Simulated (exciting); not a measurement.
Input of the run:

```xml
<input>
  <title>Pb</title>
  <structure speciespath="./" tshift="false">
    <crystal scale="1">
      <basevect>0.000000000000 4.677109952971 4.677109952971</basevect>
      <basevect>4.677109952971 0.000000000000 4.677109952971</basevect>
      <basevect>4.677109952971 4.677109952971 0.000000000000</basevect>
    </crystal>
    <species speciesfile="Pb.xml" rmt="2.3">
      <atom coord="0.000000000000 0.000000000000 0.000000000000"/>
    </species>
  </structure>
  <groundstate do="fromscratch" ngridk="9 9 9" rgkmax="9" gmaxvr="14" lmaxapw="10" lmaxmat="10" lmaxvr="8" xctype="LDA_PW" stype="Fermi Dirac" swidth="0.00183747" nempty="8" ValenceRelativity="iora*" epsengy="1e-05" epspot="1e-05" maxscl="60" outputlevel="normal"/>
  <properties>
    <bandstructure>
      <plot1d>
        <path steps="80">
          <point coord="0 0 0" label="G"/>
          <point coord="0.5 0 0.5" label="X"/>
          <point coord="0.5 0.25 0.75" label="W"/>
          <point coord="0.375 0.375 0.75" label="K"/>
          <point coord="0 0 0" label="G"/>
          <point coord="0.5 0.5 0.5" label="L"/>
          <point coord="0.625 0.25 0.625" label="U"/>
          <point coord="0.5 0.25 0.75" label="W"/>
          <point coord="0.5 0.5 0.5" label="L"/>
          <point coord="0.375 0.375 0.75" label="K" breakafter="true"/>
          <point coord="0.625 0.25 0.625" label="U"/>
          <point coord="0.5 0 0.5" label="X"/>
        </path>
      </plot1d>
    </bandstructure>
    <dos nwdos="300" winddos="-0.6 0.5" inttype="tetra" ngrdos="100" nsmdos="0"/>
  </properties>
</input>
```

System: fcc Pb, space group Fm-3m, 1 atom in the primitive cell.

Computed with exciting sodium: LDA, all-electron LAPW+lo, shipped species files, valence relativity iora*, no spin polarisation, no spin-orbit coupling, 9×9×9 k mesh, Fermi-Dirac smearing of 0.05 eV.

What will the band structure and density of states look like? The path is Γ–X–W–K–Γ–L–U–W–L–K|U–X.

A metal: 2 bands cross the Fermi level along this path. Bands cross the Fermi level on Γ–X, X–W, K–Γ, Γ–L, L–U, W–L, L–K and U–X, and not on W–K and U–W. The density of states at the Fermi level is about 0.5 per eV and cell (mean within 0.25 eV).

Spin-orbit coupling is left out, which matters for Pb. Bands are joined in order of energy, so crossings between the computed points show as kinks or gaps.

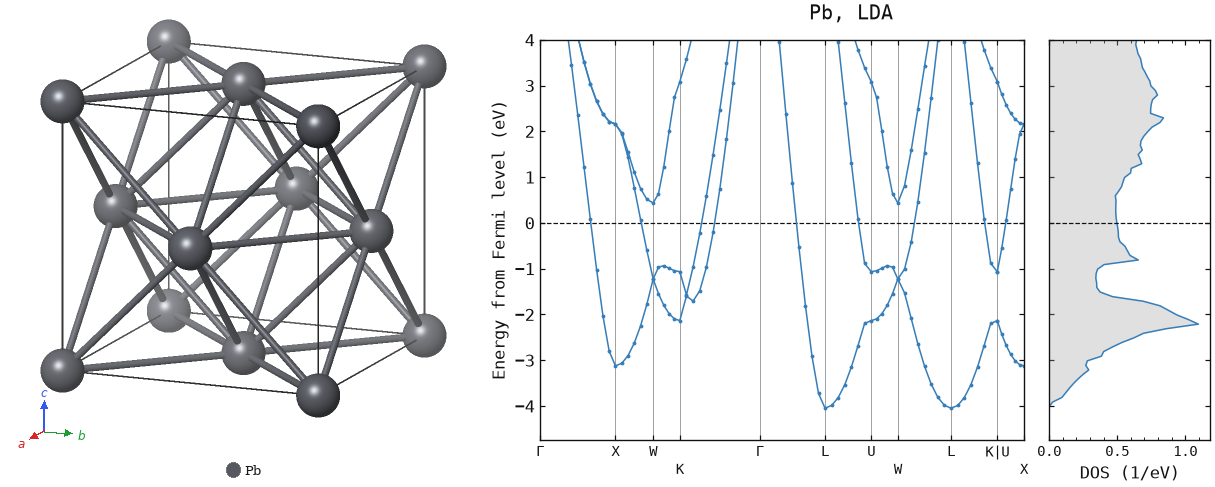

Band structure and density of states, beside the structure. Energies are counted from the Fermi level.

Time and hardware: the LDA band structure behind this took 27 s (wall time) on one thread of Arm Neoverse V2. Launch command: `OMP_NUM_THREADS=1 exciting_smp`. The host was shared with other jobs, which can slow a run.
